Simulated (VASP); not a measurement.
# Zone-centre spectra of BN, part 3 of 6

Aim: the Raman spectrum of BN from finite differences. The cell has space group P6_3/mmc. The start is a cell from a database of measured crystal structures.

VASP 6.6.1, plane waves and PAW; the level of theory is named at each step.

So far. Step 3 (Relaxation): The forces stay under 1e-4 eV/Å, and the volume now lies +16.9 % from that of the session's start. The relaxed cell has a = 2.513, c = 7.670 Å (conventional setting).

The database entry behind the starting cell differs from later determinations by our own check (about 0.3 % short, minor phase), so it need not match the best structure at ambient conditions.

## (4) Modes at the zone centre (continued)

Level of this step: PBE; plane waves and PAW (N, B) (VASP).

From OUTCAR (step 4):

```text
  LATTYP: Found a hexagonal cell.
 ALAT       =     2.5127266371
 C/A-ratio  =     3.0522670671

 Found     28 irreducible k-points:

   k-points           NKPTS =     28   k-points in BZ     NKDIM =     28   number of bands    NBANDS=     14

   dimension x,y,z NGX =    20 NGY =   20 NGZ =   60
   dimension x,y,z NGXF=    40 NGYF=   40 NGZF=  120

   ENCUT  =  520.0 eV  38.22 Ry    6.18 a.u.   4.67  4.67 14.26*2*pi/ulx,y,z

   NELECT =      16.0000    total number of electrons

  Total        0.0108215      0.0108215      0.0707067     -0.0000000      0.0000000      0.0000000
  in kB        0.4134385      0.4134385      2.7013591     -0.0000000      0.0000000      0.0000000
  external PRESSURE =       1.1760787 kB  Pullay stress =       0.0000000 kB

  energy-cutoff  :      520.00
  volume of cell :       41.94
      direct lattice vectors                 reciprocal lattice vectors
     2.512726637  0.000000000  0.000000000     0.397974051  0.229770426  0.000000000
    -1.256363319  2.176085101  0.000000000     0.000000000  0.459540851  0.000000000
     0.000000000  0.000000000  7.669512763     0.000000000  0.000000000  0.130386379

 POSITION                                       TOTAL-FORCE (eV/Angst)
 -----------------------------------------------------------------------------------
      1.25636      0.72536      1.91738         0.000000     -0.000000      0.000000
     -0.00000      1.45072      5.75213        -0.000000     -0.000000      0.000000
      1.25636      0.72536      5.75213        -0.000000      0.000000      0.000000
     -0.00000      1.45072      1.91738         0.000000     -0.000000      0.000000
 -----------------------------------------------------------------------------------
    total drift:                               -0.000000      0.000000      0.000000

 MACROSCOPIC STATIC DIELECTRIC TENSOR (including local field effects in DFT)
 ------------------------------------------------------
           4.289532    -0.000000     0.000000
          -0.000000     4.289532     0.000000
           0.000000    -0.000000     2.194431
 ------------------------------------------------------

 PIEZOELECTRIC TENSOR (including local field effects)  for field in x, y, z        (C/m^2)
          XX          YY          ZZ          XY          YZ          ZX
  --------------------------------------------------------------------------------
  x     0.00000     0.00000     0.00000     0.00000     0.00000     0.00000
  y     0.00000     0.00000     0.00000     0.00000     0.00000     0.00000
  z     0.00000     0.00000     0.00000     0.00000     0.00000     0.00000

 BORN EFFECTIVE CHARGES (including local field effects) (in |e|, cummulative output)
 ---------------------------------------------------------------------------------
 ion    1
    1    -2.71055     0.00000     0.00000
    2     0.00000    -2.71055     0.00000
    3     0.00000    -0.00000    -0.55022
 ion    2
    1    -2.71055     0.00000     0.00000
    2     0.00000    -2.71055     0.00000
    3     0.00000     0.00000    -0.55022
 ion    3
    1     2.71055    -0.00000     0.00000
    2    -0.00000     2.71055     0.00000
    3     0.00000     0.00000     0.55022
 ion    4
    1     2.71055    -0.00000     0.00000
    2    -0.00000     2.71055     0.00000
    3     0.00000     0.00000     0.55022

 Eigenvectors and eigenvalues of the dynamical matrix
 ----------------------------------------------------

   1 f  =   40.231746 THz   252.783518 2PiTHz 1341.986607 cm-1   166.385059 meV
             X         Y         Z           dx          dy          dz
      1.256363  0.725362  1.917378     0.102393   -0.455359   -0.000000
     -0.000000  1.450723  5.752135    -0.102393    0.455359   -0.000000
      1.256363  0.725362  5.752135     0.116535   -0.518250   -0.000000
     -0.000000  1.450723  1.917378    -0.116535    0.518250    0.000000

   2 f  =   40.231746 THz   252.783518 2PiTHz 1341.986607 cm-1   166.385059 meV
             X         Y         Z           dx          dy          dz
      1.256363  0.725362  1.917378    -0.455359   -0.102393   -0.000000
     -0.000000  1.450723  5.752135     0.455359    0.102393    0.000000
      1.256363  0.725362  5.752135    -0.518250   -0.116535   -0.000000
     -0.000000  1.450723  1.917378     0.518250    0.116535    0.000000

   3 f  =   40.213610 THz   252.669566 2PiTHz 1341.381659 cm-1   166.310055 meV
             X         Y         Z           dx          dy          dz
      1.256363  0.725362  1.917378     0.102390   -0.455346   -0.000000
     -0.000000  1.450723  5.752135     0.102390   -0.455346   -0.000000
      1.256363  0.725362  5.752135    -0.116538    0.518262   -0.000000
     -0.000000  1.450723  1.917378    -0.116538    0.518262    0.000000

   4 f  =   40.213610 THz   252.669566 2PiTHz 1341.381659 cm-1   166.310055 meV
             X         Y         Z           dx          dy          dz
      1.256363  0.725362  1.917378    -0.455346   -0.102390   -0.000000
     -0.000000  1.450723  5.752135    -0.455346   -0.102390    0.000000
      1.256363  0.725362  5.752135     0.518262    0.116538   -0.000000
     -0.000000  1.450723  1.917378     0.518262    0.116538    0.000000

   5 f  =   24.024276 THz   150.948975 2PiTHz  801.363572 cm-1    99.356375 meV
             X         Y         Z           dx          dy          dz
      1.256363  0.725362  1.917378     0.000000    0.000000   -0.467383
     -0.000000  1.450723  5.752135     0.000000    0.000000    0.467383
      1.256363  0.725362  5.752135    -0.000000   -0.000000   -0.530615
     -0.000000  1.450723  1.917378     0.000000    0.000000    0.530615

   6 f  =   23.078785 THz   145.008284 2PiTHz  769.825411 cm-1    95.446143 meV
             X         Y         Z           dx          dy          dz
      1.256363  0.725362  1.917378     0.000000   -0.000000    0.466782
     -0.000000  1.450723  5.752135     0.000000    0.000000    0.466782
      1.256363  0.725362  5.752135    -0.000000    0.000000   -0.531144
     -0.000000  1.450723  1.917378     0.000000   -0.000000   -0.531144

   7 f  =    1.584872 THz     9.958046 2PiTHz   52.865648 cm-1     6.554502 meV
             X         Y         Z           dx          dy          dz
      1.256363  0.725362  1.917378    -0.000000   -0.000000    0.530615
     -0.000000  1.450723  5.752135     0.000000    0.000000   -0.530615
      1.256363  0.725362  5.752135     0.000000    0.000000   -0.467383
     -0.000000  1.450723  1.917378    -0.000000   -0.000000    0.467383

   8 f  =    0.579427 THz     3.640648 2PiTHz   19.327609 cm-1     2.396317 meV
             X         Y         Z           dx          dy          dz
      1.256363  0.725362  1.917378    -0.119109    0.517664   -0.000000
     -0.000000  1.450723  5.752135     0.119109   -0.517664   -0.000000
      1.256363  0.725362  5.752135     0.104655   -0.454845   -0.000000
     -0.000000  1.450723  1.917378    -0.104655    0.454845   -0.000000

   9 f  =    0.579427 THz     3.640648 2PiTHz   19.327609 cm-1     2.396317 meV
             X         Y         Z           dx          dy          dz
      1.256363  0.725362  1.917378    -0.517664   -0.119109   -0.000000
     -0.000000  1.450723  5.752135     0.517664    0.119109   -0.000000
      1.256363  0.725362  5.752135     0.454845    0.104655   -0.000000
     -0.000000  1.450723  1.917378    -0.454845   -0.104655   -0.000000

  10 f/i=    0.001284 THz     0.008067 2PiTHz    0.042825 cm-1     0.005310 meV
             X         Y         Z           dx          dy          dz
      1.256363  0.725362  1.917378    -0.000000    0.000000   -0.531144
     -0.000000  1.450723  5.752135    -0.000000    0.000000   -0.531144
      1.256363  0.725362  5.752135    -0.000000    0.000000   -0.466782
     -0.000000  1.450723  1.917378    -0.000000    0.000000   -0.466782

  11 f/i=    0.002806 THz     0.017634 2PiTHz    0.093615 cm-1     0.011607 meV
             X         Y         Z           dx          dy          dz
      1.256363  0.725362  1.917378     0.046623    0.529153    0.000000
     -0.000000  1.450723  5.752135     0.046623    0.529153    0.000000
      1.256363  0.725362  5.752135     0.040963    0.464915    0.000000
     -0.000000  1.450723  1.917378     0.040963    0.464915    0.000000

  12 f/i=    0.002806 THz     0.017634 2PiTHz    0.093615 cm-1     0.011607 meV
             X         Y         Z           dx          dy          dz
      1.256363  0.725362  1.917378     0.529153   -0.046623   -0.000000
     -0.000000  1.450723  5.752135     0.529153   -0.046623   -0.000000
      1.256363  0.725362  5.752135     0.464915   -0.040963   -0.000000
     -0.000000  1.450723  1.917378     0.464915   -0.040963   -0.000000

 MACROSCOPIC STATIC DIELECTRIC TENSOR IONIC CONTRIBUTION
 ------------------------------------------------------
           1.570809    -0.000000     0.000000
          -0.000000     1.570809    -0.000000
           0.000000    -0.000000     0.196512
 ------------------------------------------------------

 ELASTIC MODULI CONTR FROM IONIC RELAXATION (kBar)
 Direction    XX          YY          ZZ          XY          YZ          ZX
 --------------------------------------------------------------------------------
 XX        -409.7989    409.7989      0.0000      0.0000      0.0000     -0.0000
 YY         409.7989   -409.7989     -0.0000      0.0000     -0.0000      0.0000
 ZZ           0.0000     -0.0000     -0.0000     -0.0000     -0.0000      0.0000
 XY           0.0000      0.0000     -0.0000   -409.7989     -0.0000      0.0000
 YZ           0.0000     -0.0000     -0.0000     -0.0000     -0.0000      0.0000
 ZX          -0.0000      0.0000      0.0000      0.0000      0.0000     -0.0000
 --------------------------------------------------------------------------------

 PIEZOELECTRIC TENSOR IONIC CONTR  for field in x, y, z        (C/m^2)
          XX          YY          ZZ          XY          YZ          ZX
  --------------------------------------------------------------------------------
  x    -0.00000     0.00000     0.00000    -0.00000     0.00000    -0.00000
  y    -0.00000     0.00000     0.00000     0.00000     0.00000    -0.00000
  z    -0.00000     0.00000     0.00000     0.00000     0.00000    -0.00000

[... 2 parts as in an earlier step ...]

[... 3 further parts left out ...]
```

CONTCAR:

```
BN
   1.00000000000000
     2.5127266371000001    0.0000000000000000    0.0000000000000000
    -1.2563633186000001    2.1760851005999999    0.0000000000000000
     0.0000000000000000    0.0000000000000000    7.6695127631000002
  N               B
     2     2
Direct
     0.6666666667000030    0.3333333332999970    0.2500000000000000
     0.3333333332999970    0.6666666667000030    0.7500000000000000
     0.6666666667000030    0.3333333332999970    0.7500000000000000
     0.3333333332999970    0.6666666667000030    0.2500000000000000
```

The gap is read on the k-mesh alone, so it is an upper bound where the band edges lie off the mesh. Energies printed during the response cycles are not total energies of the cell.

Numbers from this step:

```yaml
pressure_of_the_cell: 0.1176 GPa
largest_force_of_the_cell: 0 eV/Å
fermi_energy: 1.206 eV
gap_on_the_k_mesh: 4.535 eV
least_direct_gap_on_the_k_mesh: 4.845 eV
```

Electronic dielectric tensor with local fields:

```
4.29 0.00 0.00
0.00 4.29 0.00
0.00 0.00 2.19
```

Ionic part of the static dielectric tensor:

```
1.57 0.00 0.00
0.00 1.57 0.00
0.00 0.00 0.20
```

Born effective charge (e), principal values of the symmetric part by kind of site:

| atom | atoms with these values | low | middle | high | mean |
| --- | --- | --- | --- | --- | --- |
| N1 | 2 | -2.71 | -2.71 | -0.55 | -1.99 |
| B3 | 2 | 0.55 | 2.71 | 2.71 | 1.99 |

In full for B3:

```
2.71 0.00 0.00
0.00 2.71 0.00
0.00 0.00 0.55
```

Infrared lines, with heights relative to the strongest:

| position (cm⁻¹) | lines merged | squared mode dipole, relative |
| --- | --- | --- |
| 19 | 2 | 0.0 |
| 53 | 1 | 0.0 |
| 770 | 1 | 2.1 |
| 801 | 1 | 0.0 |
| 1341 | 2 | 100 |
| 1342 | 2 | 0.0 |

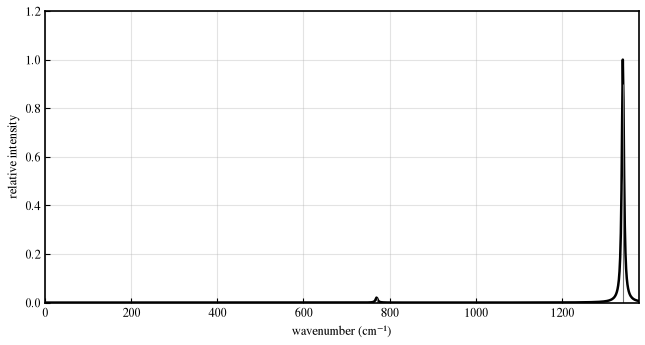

The infrared spectrum, broadened with Lorentzians of width 6 cm⁻¹; bars mark the lines.

Transverse limit, no LO-TO splitting. Modes at Γ, with each element's share of the kinetic energy:

| mode | frequency (cm⁻¹) | symmetry | IR | N % | B % |
| --- | --- | --- | --- | --- | --- |
| 1 | -0.1 | acoustic | 8.5e-9 | 56 | 44 |
| 2 | -0.1 | acoustic | 8.5e-9 | 56 | 44 |
| 3 | 0.0 | acoustic | 3.4e-9 | 56 | 44 |
| 4 | 19.3 | E2g | 0 | 56 | 44 |
| 5 | 19.3 | E2g | 0 | 56 | 44 |
| 6 | 52.9 | Bg | 0 | 56 | 44 |
| 7 | 769.8 | A2u | 0.099 | 44 | 56 |
| 8 | 801.4 | Bg | 0 | 44 | 56 |
| 9 | 1341.4 | E1u | 2.4 | 44 | 56 |
| 10 | 1341.4 | E1u | 2.4 | 44 | 56 |
| 11 | 1342.0 | E2g | 0 | 44 | 56 |
| 12 | 1342.0 | E2g | 0 | 44 | 56 |

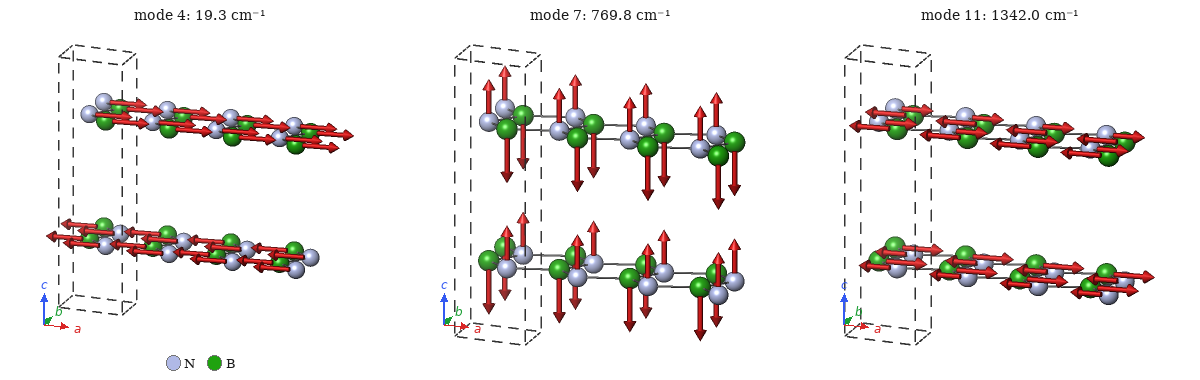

Displacement patterns of modes 4, 7 and 11 at Γ; arrows are exaggerated. 4×2×1 cells are drawn.

The mean electronic (clamped-ion) dielectric constant is 3.59. The three acoustic modes come out within 0.094 cm⁻¹ of zero.

Measured cost of this study's runs, whether or not they are used above (VASP, PBE, BN, 4 atoms, cutoff 520 eV), all on 2 MPI ranks of AMD EPYC 7R13 (Zen 3), shared host:

| run | k-mesh | runs | wall time |
| --- | --- | --- | --- |
| cell relaxation | 12×12×4 | 2 | 1.9 to 3.2 min each |
| DFPT phonons and dielectric response | 10×10×3 | 1 | 3.8 min |
| dielectric response | 10×10×3 | 8 | 2 to 4.2 min each |

(Part 3 of 6 ends here.)

[Lines on the potential files, build, host, timing and source positions are cut from VASP's logs without a mark.]

[Logs are printed without paths, hosts, clocks, repeated set-up lines and the standing remarks that a program may print on its own settings, such as how far it seeks lower states.]

[Hosts, paths, dates, database ids (printed as entryN), source tags and the programs' standing remarks are cut or masked in the printed files.]
